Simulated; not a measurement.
# LiF: crystal structure

LiF in the cubic space group Pm3̄m, a = 2.466 Å. Cell and atoms were relaxed with LDA.

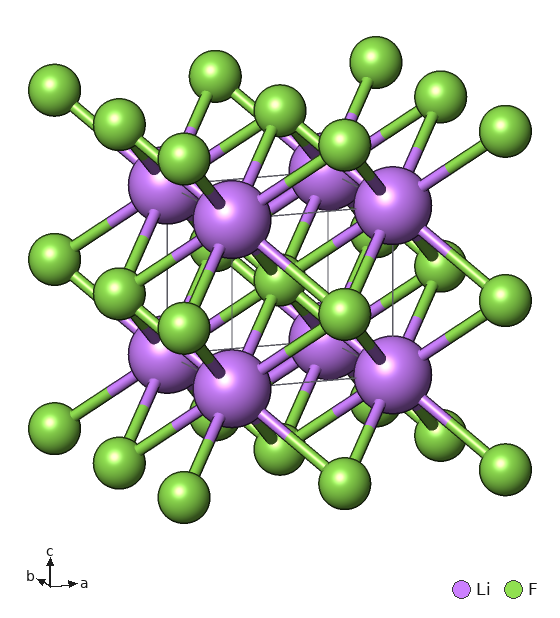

Atoms beyond the cell are drawn where they complete the neighbours of those inside.

## Read from the plot

1. How many F atoms surround each Li, and how are they arranged?
2. And seen from F: to which atoms is it bound?
3. Which formula do these two numbers give?

## Answers

1. Eight F, at the corners of a regular cube, 2.14 Å away.
2. To eight Li.
3. Each Li has 8 bonds to F and each F has 8 to Li, so there is 8/8 = 1 F for each Li: LiF.

This is not the usual form of LiF, which has the space group Fm3̄m.

Run time: 4 s on 4 threads of Arm Neoverse N1, shared host (cell relaxation, LDA, LiF, 2 atoms, k-mesh 8×8×8, cutoff 420 eV).
